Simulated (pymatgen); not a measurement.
# Sr₂ScFeAsO₃ seen with X-rays and with neutrons

Sr₂ScFeAsO₃ in the tetragonal space group P4/nmm, with a = 4.127 Å and c = 16.335 Å (computed by DFT). Both patterns were computed from this one structure by kinematic theory, for X-rays of 0.1173 Å and neutrons of 2.41 Å (nuclear scattering alone). The axis Q = 4π sin θ/λ doesn’t depend on the wavelength, so lines of the same planes stand at the same place.

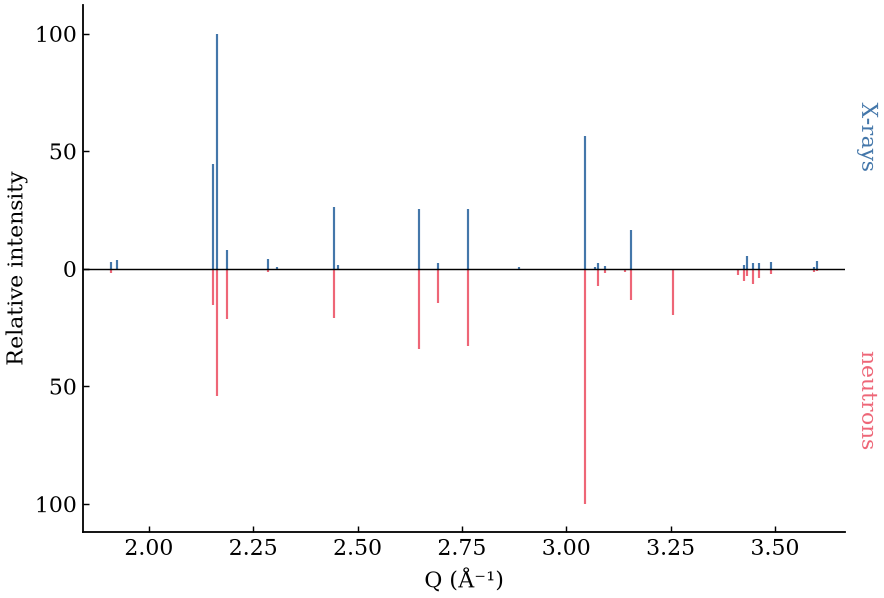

In the range that both cover, (104) (d = 2.903 Å) is the strongest line with X-rays and (200) (d = 2.064 Å) with neutrons. (200) goes from 56 % with X-rays to 100 % with neutrons. (104) goes from 100 % with X-rays to 54 % with neutrons. X-rays scatter from electrons, so Sr with 38 of them outweighs O with 8, and the atoms' scattering falls off towards high Q. Neutrons scatter from nuclei, without such a fall-off, and with scattering lengths that have nothing to do with the number of electrons: 7.0 fm for Sr, 6.6 fm for As, 9.4 fm for Fe, 12.3 fm for Sc and 5.8 fm for O. The X-ray pattern was computed with B factors of 0.6 to 1.0 Å², the neutron pattern with the atoms at rest. Both patterns are scaled to their strongest line in the range shown; lines under about 0.5 % are missing. Whether Sr₂ScFeAsO₃ takes this structure at room conditions isn't tested here.

Wall times of the underlying runs (pymatgen, Sr2ScFeAsO3), all on 1 thread of Arm Neoverse V1, shared host:

| run | wall time |
| --- | --- |
| X-ray powder pattern | 2.3 s |
| neutron powder pattern | 2 s |
